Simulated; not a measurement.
# P on the Si site in Si₃N₄: how the atoms around it move

P on the Si site in Si₃N₄, a crystal with space group P6₃/m: charge state +1, in a supercell of 126 atoms. The atoms were relaxed with PBEsol.

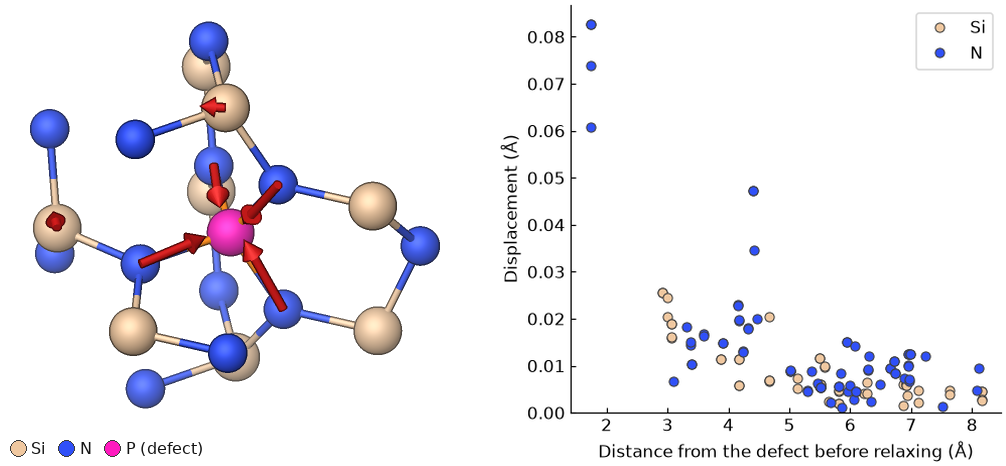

Left: the surroundings of the defect before relaxing, with arrows 18 times as long as the displacements. Right: how far each other atom moves.

The nearest neighbours of the P atom are four N. Their distance from it shrinks from 1.74 to 1.66 Å on average. The largest displacement of another atom is 0.08 Å; beyond 4.4 Å, half the shortest distance between a defect and its periodic image, no atom moves by more than 0.05 Å.

The run (relaxation of atoms, PBEsol, Si53PN72, 126 atoms, charge +1, k-mesh 1×1×1, cutoff 420 eV) took 88 s on 8 threads of Arm Neoverse V2, shared host.
